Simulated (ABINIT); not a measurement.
# KBr: electron bands

KBr in the cubic space group Pm3̄m; a = 4.043 Å. The bands below were computed with LDA in ABINIT (a plane-wave cutoff of 871 eV). Dots are the computed points. Zero is the top of the valence band.

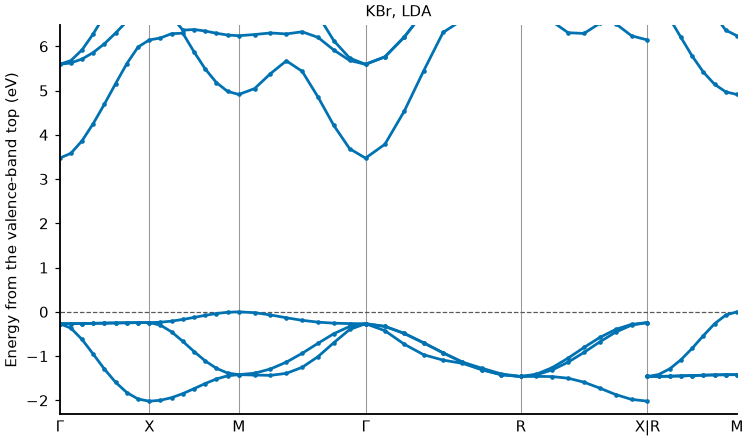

Along this path the valence-band top lies at M and the conduction-band bottom at Γ. That makes an indirect gap of 3.47 eV. Vertical transitions start at 3.74 eV, at Γ. The top valence bands (3 of them) reach down to −2.0 eV. Gaps from LDA tend to fall short of measured ones, often by a third or more. The run leaves out spin–orbit coupling, which splits some of these bands by up to a few tenths of an eV. This is not the usual form of KBr, which has the space group Fm3̄m.

| point | highest filled (eV) | lowest empty (eV) | difference (eV) |
| --- | --- | --- | --- |
| Γ | −0.27 | 3.47 | 3.74 |
| X | −0.24 | 6.14 | 6.39 |
| M | 0.00 | 4.91 | 4.91 |
| R | −1.46 | 7.11 | 8.57 |

Some of these levels lie outside the frame of the plot.

Measured cost of this study's runs, whether or not they are used above (ABINIT, LDA, KBr, 2 atoms, cutoff 32 Ha), all on 1 thread of Arm Neoverse V1, shared host:

| run | k-mesh | wall time |
| --- | --- | --- |
| SCF | 6×6×6 | 24 s |
| bands | – | 50 s |

Each time is that of one step. Some steps read the files of earlier runs, which need not all be listed here.
